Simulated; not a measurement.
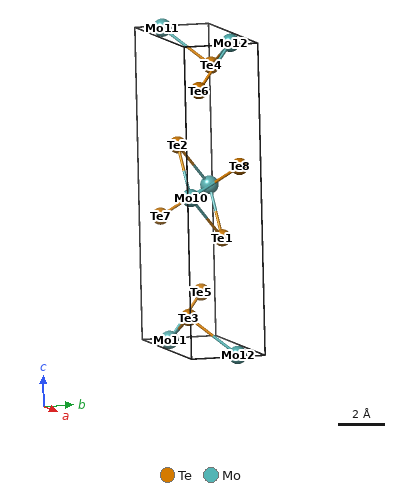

Figure 1. The input geometry (ball-and-stick view of the cell of the calculation, seen slightly off an axis; atoms are numbered from 1 in the order of the input).

Geometry relaxation of MoTe$_{2}$ (part 1 of 3)

- system: MoTe$_{2}$ (P2₁/m, 12 atoms in the cell)
- method: DFT PBE+D3(BJ), scalar-relativistic, plane waves, PAW, no spin polarisation

The structure derives from an entry of the Crystallography Open Database. Figures and captions count atoms from 1; the log counts them from 0 in places.

**Input file**
```yaml
crystal:
  lattice:
    - [6.33, 0.0, 0.0]
    - [0.0, 3.469, 0.0]
    - [-0.9467947088, 0.0, 13.8276237937]
  atoms:
    - { symbol: Te, position: [0.5568, 0.75, 0.3516] }
    - { symbol: Te, position: [0.4432, 0.25, 0.6484] }
    - { symbol: Te, position: [0.5888, 0.25, 0.1045] }
    - { symbol: Te, position: [0.4112, 0.75, 0.8955] }
    - { symbol: Te, position: [0.097, 0.75, 0.1486] }
    - { symbol: Te, position: [0.903, 0.25, 0.8514] }
    - { symbol: Te, position: [0.0563, 0.25, 0.3955] }
    - { symbol: Te, position: [0.9437, 0.75, 0.6045] }
    - { symbol: Mo, position: [0.3181, 0.75, 0.5066] }
    - { symbol: Mo, position: [0.6819, 0.25, 0.4934] }
    - { symbol: Mo, position: [0.1833, 0.25, 0.0074] }
    - { symbol: Mo, position: [0.8167, 0.75, 0.9926] }
basis:
  ecutwfc: 420
  ecutrho_ratio: 4
kpoints:
  mp_grid: { grid: [4, 8, 2] }
hamiltonian:
  xc: pbe
  dispersion: d3bj
scf:
  occupations: { method: gaussian, width: 0.05 }
output:
  forces: true
  stress: true
  eigenvalues: true
relax:
  f_tol: 0.01
  max_steps: 40
  cell: { stress_tol: 0.1, fix: [volume] }
```

Run as:
```bash
dft run input.yaml --threads 4 --pin off --max-ram 10240MiB --backend cpu --events-out ev --progress --plain --runs-dir out
```

**The program's output**
```
Engine: dft, x86_64-unknown-linux-gnu
Pseudopotentials: kind: paw
Pseudopotential: Te, paw, valence charge 16, recommended cutoff 420 eV (normal), Te.paw
Pseudopotential: Mo, paw, valence charge 14, recommended cutoff 420 eV (normal), Mo.paw
Functional definition: PBE
  parameter kappa = 0.804
  parameter beta = 0.06672455060314922
  exchange = pbe_x(kappa = kappa, mu = beta*pi^2/3)
  correlation = pbe_c(beta = beta)
Crystal: 12 atoms, lattice volume = 303.638 Å³
Basis set: ecut = 420 eV, 5919 PW (Γ), exchange–correlation on 90×48×192 points (8 copies of the dense FFT grid, shifted against one another)
Bands: 111, of which v1, the nominal top of the filled ones, is band 92 counted from 1 (91 counted from 0)
Symmetry: 4 space group operations
Space group: P21/m (ITA 11), of the structure as read, at distance tolerance 6.7e-5 Å
k-points: 30 of 64
Non-local potential: Te, projectors of the file, l = 0: 2, l = 1: 2, l = 2: 2, l = 3: 2
Non-local potential: Mo, projectors of the file, l = 0: 3, l = 1: 2, l = 2: 2, l = 3: 1
PAW form: soft (Blöchl's): semilocal exchange-correlation on the pseudo side does not see the compensation charge
PAW one-centre angular grid: Te, 590 points (default); XC on 64 Gauss nodes
PAW one-centre angular grid: Mo, 590 points (default); XC on 64 Gauss nodes
Initial density: superposition of atomic densities (neutral atoms: chi_scale 0, normalization atom), corrected by the library's trained network
Initial wavefunctions: pseudopotential atomic-orbital guess
Functional: x = pbe(κ = 0.804, μ = 0.2195149727645171), c = pbe(β = 0.06672455060314922)
SCF iter   1: F=—  HF=-75672.951426 eV  |F-HF|=—  |Δ(HF+E_count)|=         —  Δρ=4.53e-3  dr2=6.94e-2  ethr=1.77e-3  ⟨swp⟩=6.1  Hψ=12158  notcnv=0  defer=36
preconditioner: auto → LDOS  [metal: Δε(μ)=0.005 eV  Ē_g=7.238 eV  σ=0.050 eV  W_gap=0.05  n_scr=82 (ndim 8)  ℏωp=18.1 eV  f_vac=0.028  D(μ)=5.15/eV (n_scr^D=20)  β→1.0]
SCF iter   2: F=—  HF=-75672.969024 eV  |F-HF|=—  |Δ(HF+E_count)|=   1.76e-2  Δρ=2.31e-3  dr2=5.92e-2  ethr=3.77e-5  ⟨swp⟩=2.0  Hψ=5086  notcnv=0  defer=375
SCF iter   3: F=—  HF=-75672.963153 eV  |F-HF|=—  |Δ(HF+E_count)|=   5.87e-3  Δρ=7.29e-4  dr2=4.74e-3  ethr=3.22e-5  ⟨swp⟩=2.0  Hψ=3908  notcnv=0  defer=375
SCF iter   4: F=—  HF=-75672.962830 eV  |F-HF|=—  |Δ(HF+E_count)|=   3.23e-4  Δρ=1.46e-4  dr2=1.26e-4  ethr=2.57e-6  ⟨swp⟩=2.0  Hψ=3695  notcnv=0  defer=375
SCF iter   5: F=—  HF=-75672.962816 eV  |F-HF|=—  |Δ(HF+E_count)|=   1.42e-5  Δρ=3.16e-5  dr2=8.78e-6  ethr=6.84e-8  ⟨swp⟩=2.0  Hψ=4145  notcnv=0  defer=375
SCF iter   6: F=—  HF=-75672.962832 eV  |F-HF|=—  |Δ(HF+E_count)|=   1.58e-5  Δρ=1.04e-5  dr2=5.45e-7  ethr=4.77e-9  ⟨swp⟩=2.0  Hψ=3988  notcnv=0  defer=354
SCF iter   7: F=-75672.962832 eV  HF=-75672.962832 eV  |F-HF|=2.50e-8  |Δ(HF+E_count)|=   1.77e-7  Δρ=3.16e-6  dr2=4.86e-8  ethr=5.43e-11  ⟨swp⟩=11.7  Hψ=15899  notcnv=0
SCF 1 converged in 7 iterations: F = -75672.962832 eV  dr2 = 4.86e-8
  greatest PAW one-centre occupation: 0.998 electrons in one spin orbital (limit 2), on the Mo atom at site 11 (counted from 0), in its partial waves of l = 0
relax step   1: F+E_penalty+E_count = -75672.96283216 eV  Δ(F+E_penalty+E_count) = +0.000e0 eV  max|allowed force component| = 1.570e-1 eV/Å  Δτ_max = 0.0000 Å  P = -0.809 GPa  Ω = 303.638 Å³  fix = [volume]  reactions: volume -0.809 GPa  (7 SCF iters, dr2 threshold 1.00e-7 eV, accepted)
Basis set: ecut = 420 eV, 5957 PW (Γ), exchange–correlation on 90×48×192 points (8 copies of the dense FFT grid, shifted against one another)
Initial density: handed on by an earlier stage of this run
Initial wavefunctions: those handed on with the density
iter 1 solved again at ethr=2.04e-5 eV; its pass at ethr=3.10e-3 eV (dr2=3.75e-2 eV) is discarded
SCF iter   1: F=—  HF=-75672.949946 eV  |F-HF|=—  |Δ(HF+E_count)|=         —  Δρ=3.52e-3  dr2=3.23e-2  ethr=2.04e-5  ⟨swp⟩=2.0  Hψ=15270  notcnv=0
preconditioner: auto → LDOS  [metal: Δε(μ)=0.004 eV  Ē_g=7.166 eV  σ=0.050 eV  W_gap=0.05  n_scr=82 (ndim 8)  ℏωp=18.1 eV  f_vac=0.023  D(μ)=5.91/eV (n_scr^D=28)  β→1.0]
SCF iter   2: F=—  HF=-75672.947685 eV  |F-HF|=—  |Δ(HF+E_count)|=   2.26e-3  Δρ=1.84e-3  dr2=1.68e-2  ethr=1.76e-5  ⟨swp⟩=2.0  Hψ=6501  notcnv=0
SCF iter   3: F=—  HF=-75672.944036 eV  |F-HF|=—  |Δ(HF+E_count)|=   3.65e-3  Δρ=4.42e-4  dr2=1.16e-3  ethr=9.16e-6  ⟨swp⟩=2.0  Hψ=4775  notcnv=0
SCF iter   4: F=—  HF=-75672.943868 eV  |F-HF|=—  |Δ(HF+E_count)|=   1.68e-4  Δρ=1.20e-4  dr2=5.21e-5  ethr=6.28e-7  ⟨swp⟩=2.0  Hψ=5974  notcnv=0
SCF iter   5: F=—  HF=-75672.943854 eV  |F-HF|=—  |Δ(HF+E_count)|=   1.42e-5  Δρ=2.57e-5  dr2=2.14e-6  ethr=2.83e-8  ⟨swp⟩=2.0  Hψ=5970  notcnv=0
SCF iter   6: F=-75672.943855 eV  HF=-75672.943855 eV  |F-HF|=3.04e-8  |Δ(HF+E_count)|=   4.96e-7  Δρ=8.36e-6  dr2=2.58e-7  ethr=6.52e-10  ⟨swp⟩=7.3  Hψ=13509  notcnv=0
SCF 2 converged in 6 iterations: F = -75672.943855 eV  dr2 = 2.58e-7
  greatest PAW one-centre occupation: 0.998 electrons in one spin orbital (limit 2), on the Mo atom at site 9 (counted from 0), in its partial waves of l = 0
relax step   2: F+E_penalty+E_count = -75672.94385451 eV  Δ(F+E_penalty+E_count) = +1.898e-2 eV  max|allowed force component| = 2.831e-1 eV/Å  Δτ_max = 0.0591 Å  P = -2.272 GPa  Ω = 303.638 Å³  energy of the carried Pulay correction = -9.875e-18 eV  fix = [volume]  (6 SCF iters, dr2 threshold 1.20e-6 eV, rejected (line search))
Basis set: ecut = 420 eV, 5925 PW (Γ), exchange–correlation on 90×48×192 points (8 copies of the dense FFT grid, shifted against one another)
iter 1 solved again at ethr=6.09e-6 eV; its pass at ethr=3.10e-3 eV (dr2=1.12e-2 eV) is discarded
SCF iter   1: F=—  HF=-75672.976756 eV  |F-HF|=—  |Δ(HF+E_count)|=         —  Δρ=2.17e-3  dr2=1.14e-2  ethr=6.09e-6  ⟨swp⟩=2.4  Hψ=15241  notcnv=0
preconditioner: auto → LDOS  [metal: Δε(μ)=0.008 eV  Ē_g=7.197 eV  σ=0.050 eV  W_gap=0.09  n_scr=82 (ndim 8)  ℏωp=18.1 eV  f_vac=0.026  D(μ)=5.22/eV (n_scr^D=20)  β→1.0]
SCF iter   2: F=—  HF=-75672.975978 eV  |F-HF|=—  |Δ(HF+E_count)|=   7.77e-4  Δρ=1.08e-3  dr2=5.55e-3  ethr=6.09e-6  ⟨swp⟩=2.0  Hψ=4861  notcnv=0
SCF iter   3: F=—  HF=-75672.974648 eV  |F-HF|=—  |Δ(HF+E_count)|=   1.33e-3  Δρ=2.95e-4  dr2=6.14e-4  ethr=3.01e-6  ⟨swp⟩=2.0  Hψ=4775  notcnv=0
SCF iter   4: F=—  HF=-75672.974534 eV  |F-HF|=—  |Δ(HF+E_count)|=   1.14e-4  Δρ=8.31e-5  dr2=2.71e-5  ethr=3.34e-7  ⟨swp⟩=2.0  Hψ=5972  notcnv=0
SCF iter   5: F=—  HF=-75672.974486 eV  |F-HF|=—  |Δ(HF+E_count)|=   4.76e-5  Δρ=1.69e-5  dr2=1.01e-6  ethr=1.47e-8  ⟨swp⟩=2.0  Hψ=5967  notcnv=0
SCF iter   6: F=—  HF=-75672.974588 eV  |F-HF|=—  |Δ(HF+E_count)|=   1.02e-4  Δρ=5.93e-6  dr2=2.39e-7  ethr=5.52e-10  ⟨swp⟩=3.0  Hψ=6085  notcnv=0
SCF iter   7: F=—  HF=-75672.974588 eV  |F-HF|=—  |Δ(HF+E_count)|=   2.78e-8  Δρ=1.94e-6  dr2=1.83e-8  ethr=1.30e-10  ⟨swp⟩=2.0  Hψ=4172  notcnv=0
SCF iter   8: F=—  HF=-75672.974588 eV  |F-HF|=—  |Δ(HF+E_count)|=   2.84e-9  Δρ=5.62e-7  dr2=1.60e-9  ethr=9.92e-12  ⟨swp⟩=2.0  Hψ=5811  notcnv=0
SCF iter   9: F=-75672.974588 eV  HF=-75672.974588 eV  |F-HF|=1.02e-10  |Δ(HF+E_count)|=  2.76e-10  Δρ=1.91e-7  dr2=1.85e-10  ethr=1.00e-12  ⟨swp⟩=6.2  Hψ=12597  notcnv=0
SCF 3 converged in 9 iterations: F = -75672.974588 eV  dr2 = 1.85e-10
relax step   3: F+E_penalty+E_count = -75672.97458837 eV  Δ(F+E_penalty+E_count) = -1.176e-2 eV  max|allowed force component| = 2.243e-2 eV/Å  Δτ_max = 0.0252 Å  P = -1.504 GPa  Ω = 303.638 Å³  energy of the carried Pulay correction = -9.875e-18 eV  fix = [volume]  reactions: volume -1.504 GPa  (9 SCF iters, accepted)
iter 1 solved again at ethr=8.08e-7 eV; its pass at ethr=3.10e-3 eV (dr2=1.49e-3 eV) is discarded
SCF iter   1: F=—  HF=-75672.975607 eV  |F-HF|=—  |Δ(HF+E_count)|=         —  Δρ=6.55e-4  dr2=1.07e-3  ethr=8.08e-7  ⟨swp⟩=3.0  Hψ=14796  notcnv=0
preconditioner: auto → LDOS  [metal: Δε(μ)=0.010 eV  Ē_g=7.199 eV  σ=0.050 eV  W_gap=0.12  n_scr=86 (ndim 8)  ℏωp=18.1 eV  f_vac=0.025  D(μ)=5.02/eV (n_scr^D=18)  β→1.0]
SCF iter   2: F=—  HF=-75672.975483 eV  |F-HF|=—  |Δ(HF+E_count)|=   1.24e-4  Δρ=2.34e-4  dr2=2.20e-4  ethr=5.84e-7  ⟨swp⟩=2.0  Hψ=5975  notcnv=0
SCF iter   3: F=—  HF=-75672.975431 eV  |F-HF|=—  |Δ(HF+E_count)|=   5.23e-5  Δρ=1.05e-4  dr2=6.66e-5  ethr=1.19e-7  ⟨swp⟩=2.0  Hψ=5975  notcnv=0
SCF iter   4: F=—  HF=-75672.975382 eV  |F-HF|=—  |Δ(HF+E_count)|=   4.89e-5  Δρ=2.76e-5  dr2=2.97e-6  ethr=3.62e-8  ⟨swp⟩=2.0  Hψ=5818  notcnv=0
SCF iter   5: F=—  HF=-75672.975486 eV  |F-HF|=—  |Δ(HF+E_count)|=   1.04e-4  Δρ=5.75e-6  dr2=2.12e-7  ethr=1.62e-9  ⟨swp⟩=2.0  Hψ=5687  notcnv=0
SCF iter   6: F=-75672.975486 eV  HF=-75672.975486 eV  |F-HF|=1.87e-8  |Δ(HF+E_count)|=   6.87e-9  Δρ=1.76e-6  dr2=2.78e-8  ethr=1.90e-11  ⟨swp⟩=7.0  Hψ=13581  notcnv=0
SCF 4 converged in 6 iterations: F = -75672.975486 eV  dr2 = 2.78e-8
relax step   4: F+E_penalty+E_count = -75672.97548555 eV  Δ(F+E_penalty+E_count) = -8.972e-4 eV  max|allowed force component| = 2.438e-2 eV/Å  Δτ_max = 0.0111 Å  P = -1.494 GPa  Ω = 303.638 Å³  energy of the carried Pulay correction = -9.875e-18 eV  fix = [volume]  reactions: volume -1.494 GPa  (6 SCF iters, dr2 threshold 3.51e-8 eV, accepted)
Basis set: ecut = 420 eV, 5929 PW (Γ), exchange–correlation on 90×48×192 points (8 copies of the dense FFT grid, shifted against one another)
iter 1 solved again at ethr=2.80e-7 eV; its pass at ethr=3.10e-3 eV (dr2=5.15e-4 eV) is discarded
SCF iter   1: F=—  HF=-75672.975968 eV  |F-HF|=—  |Δ(HF+E_count)|=         —  Δρ=4.23e-4  dr2=4.36e-4  ethr=2.80e-7  ⟨swp⟩=3.0  Hψ=14616  notcnv=0
preconditioner: auto → LDOS  [metal: Δε(μ)=0.004 eV  Ē_g=7.197 eV  σ=0.050 eV  W_gap=0.04  n_scr=86 (ndim 8)  ℏωp=18.1 eV  f_vac=0.025  D(μ)=4.68/eV (n_scr^D=18)  β→1.0]
SCF iter   2: F=—  HF=-75672.975967 eV  |F-HF|=—  |Δ(HF+E_count)|=   1.48e-6  Δρ=1.46e-4  dr2=1.04e-4  ethr=2.37e-7  ⟨swp⟩=2.0  Hψ=4774  notcnv=0
SCF iter   3: F=—  HF=-75672.975947 eV  |F-HF|=—  |Δ(HF+E_count)|=   1.99e-5  Δρ=7.34e-5  dr2=3.76e-5  ethr=5.66e-8  ⟨swp⟩=2.0  Hψ=5835  notcnv=0
SCF iter   4: F=—  HF=-75672.975897 eV  |F-HF|=—  |Δ(HF+E_count)|=   4.98e-5  Δρ=2.61e-5  dr2=3.26e-6  ethr=2.04e-8  ⟨swp⟩=2.0  Hψ=4165  notcnv=0
SCF iter   5: F=—  HF=-75672.975990 eV  |F-HF|=—  |Δ(HF+E_count)|=   9.31e-5  Δρ=5.30e-6  dr2=1.90e-7  ethr=1.77e-9  ⟨swp⟩=2.0  Hψ=4761  notcnv=0
SCF iter   6: F=-75672.975990 eV  HF=-75672.975990 eV  |F-HF|=4.80e-9  |Δ(HF+E_count)|=   2.50e-8  Δρ=1.46e-6  dr2=9.86e-9  ethr=2.02e-11  ⟨swp⟩=6.5  Hψ=13102  notcnv=0
SCF 5 converged in 6 iterations: F = -75672.975990 eV  dr2 = 9.86e-9
relax step   5: F+E_penalty+E_count = -75672.97598999 eV  Δ(F+E_penalty+E_count) = -5.044e-4 eV  max|allowed force component| = 1.413e-2 eV/Å  Δτ_max = 0.0102 Å  P = -1.563 GPa  Ω = 303.638 Å³  energy of the carried Pulay correction = +3.950e-17 eV  fix = [volume]  reactions: volume -1.563 GPa  (6 SCF iters, dr2 threshold 3.71e-8 eV, accepted)
Basis set: ecut = 420 eV, 5927 PW (Γ), exchange–correlation on 90×48×192 points (8 copies of the dense FFT grid, shifted against one another)
iter 1 solved again at ethr=1.38e-7 eV; its pass at ethr=3.10e-3 eV (dr2=2.55e-4 eV) is discarded
SCF iter   1: F=—  HF=-75672.976279 eV  |F-HF|=—  |Δ(HF+E_count)|=         —  Δρ=3.27e-4  dr2=2.10e-4  ethr=1.38e-7  ⟨swp⟩=3.0  Hψ=14725  notcnv=0
preconditioner: auto → LDOS  [metal: Δε(μ)=0.009 eV  Ē_g=7.198 eV  σ=0.050 eV  W_gap=0.10  n_scr=86 (ndim 8)  ℏωp=18.1 eV  f_vac=0.025  D(μ)=4.56/eV (n_scr^D=16)  β→1.0]
SCF iter   2: F=—  HF=-75672.976279 eV  |F-HF|=—  |Δ(HF+E_count)|=   7.74e-7  Δρ=1.03e-4  dr2=5.73e-5  ethr=1.14e-7  ⟨swp⟩=2.0  Hψ=5685  notcnv=0
SCF iter   3: F=—  HF=-75672.976222 eV  |F-HF|=—  |Δ(HF+E_count)|=   5.64e-5  Δρ=5.55e-5  dr2=2.41e-5  ethr=3.11e-8  ⟨swp⟩=2.0  Hψ=5975  notcnv=0
SCF iter   4: F=—  HF=-75672.976219 eV  |F-HF|=—  |Δ(HF+E_count)|=   3.74e-6  Δρ=1.81e-5  dr2=1.48e-6  ethr=1.31e-8  ⟨swp⟩=2.0  Hψ=5939  notcnv=0
SCF iter   5: F=—  HF=-75672.976315 eV  |F-HF|=—  |Δ(HF+E_count)|=   9.60e-5  Δρ=3.63e-6  dr2=8.12e-8  ethr=8.06e-10  ⟨swp⟩=2.0  Hψ=5768  notcnv=0
SCF iter   6: F=-75672.976315 eV  HF=-75672.976315 eV  |F-HF|=8.88e-10  |Δ(HF+E_count)|=   8.34e-9  Δρ=9.27e-7  dr2=3.57e-9  ethr=6.78e-12  ⟨swp⟩=6.3  Hψ=12731  notcnv=0
SCF 6 converged in 6 iterations: F = -75672.976315 eV  dr2 = 3.57e-9
relax step   6: F+E_penalty+E_count = -75672.97631453 eV  Δ(F+E_penalty+E_count) = -3.245e-4 eV  max|allowed force component| = 1.002e-2 eV/Å  Δτ_max = 0.0087 Å  P = -1.572 GPa  Ω = 303.638 Å³  energy of the carried Pulay correction = +3.950e-17 eV  fix = [volume]  reactions: volume -1.572 GPa  (6 SCF iters, dr2 threshold 1.25e-8 eV, accepted)
Basis set: ecut = 420 eV, 5935 PW (Γ), exchange–correlation on 90×48×192 points (8 copies of the dense FFT grid, shifted against one another)
iter 1 solved again at ethr=5.54e-7 eV; its pass at ethr=3.10e-3 eV (dr2=1.02e-3 eV) is discarded
```

Time and hardware: a run of the PBE+D3(BJ) fixed-volume relaxation behind this (12 atoms in its input) took 1.9 min on 4 threads of Intel Xeon Platinum 8375C (Ice Lake), with a peak memory of 1.5 GiB. The host was shared, and the program was a development build.
